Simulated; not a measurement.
# The crystal structure of Zr

Zr (space group Im3̄m, No. 229); a = 3.521 Å. The picture shows the structure after relaxing cell and atoms with PBEsol.

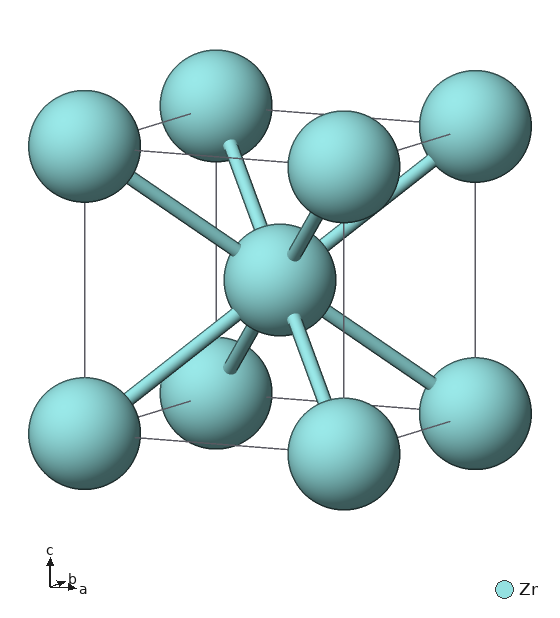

Thin lines mark the conventional cell.

Around each Zr lie eight Zr, at the corners of a regular cube, 3.05 Å away. Six more follow at 3.52 Å.

With 2 formula units in a cell of 43.7 Å³ the density is 6.94 g/cm³. Zr normally takes another structure (P6₃/mmc).

Run time: 3.7 s on 4 threads of Arm Neoverse N1, shared host (cell relaxation, PBEsol, Zr, 1 atom, k-mesh 16×16×16, cutoff 420 eV).
